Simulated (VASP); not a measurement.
# GaN: electron bands by PBE, LDA and r²SCAN

GaN in the hexagonal space group P6₃mc, a = 3.190 Å and c = 5.189 Å. The same cell and path were run with PBE, LDA and r²SCAN in VASP. Each set has its zero at its own valence-band top.

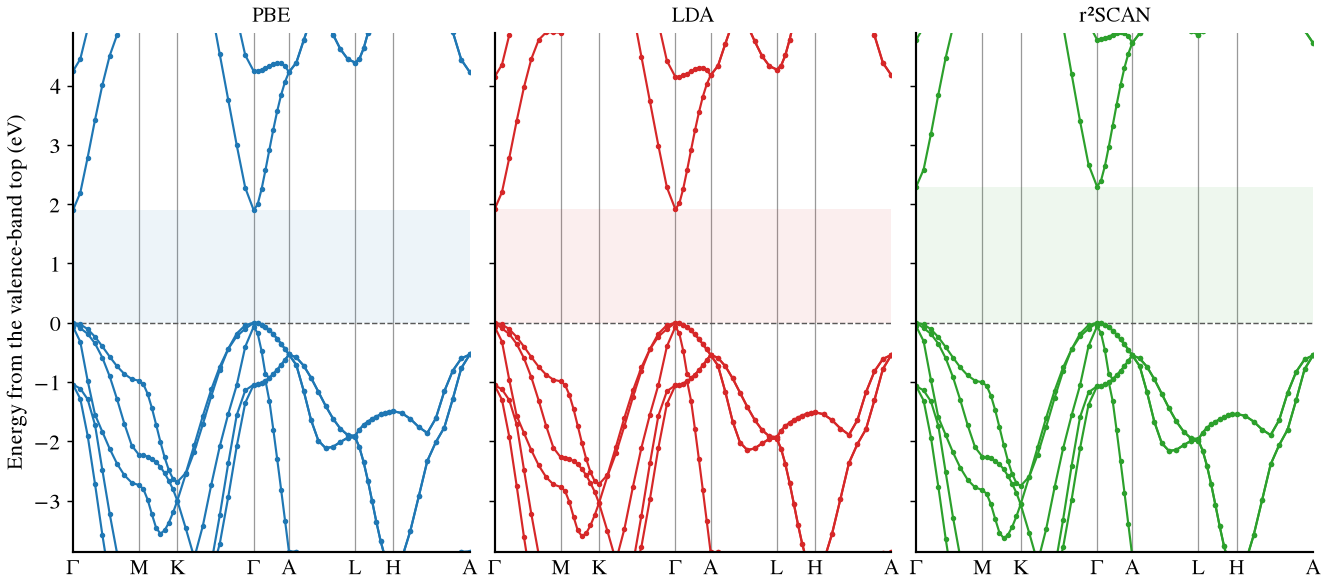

```
functional  gap on the path (eV)  smallest vertical gap (eV)  valence top  conduction bottom
       PBE                  1.90                        1.90            Γ                  Γ
       LDA                  1.91                        1.91            Γ                  Γ
    r²SCAN                  2.30                        2.30            Γ                  Γ
```

r²SCAN gives the widest gap on this path, 2.30 eV, and PBE the narrowest, 1.90 eV: 0.40 eV apart. Both band edges stay at the same points.

Unless a measurement is named, the values are calculated.

Measured cost of the runs behind these results (VASP, SCF and bands, GaN, 4 atoms, k-mesh 8×8×4, cutoff 460 eV), all on 8 MPI ranks of Intel Xeon Platinum 8375C at 2.90GHz (Ice Lake), shared host:

| level | wall time |
| --- | --- |
| LDA | 22 s |
| PBE | 17 s |
| r2SCAN | 48 s |
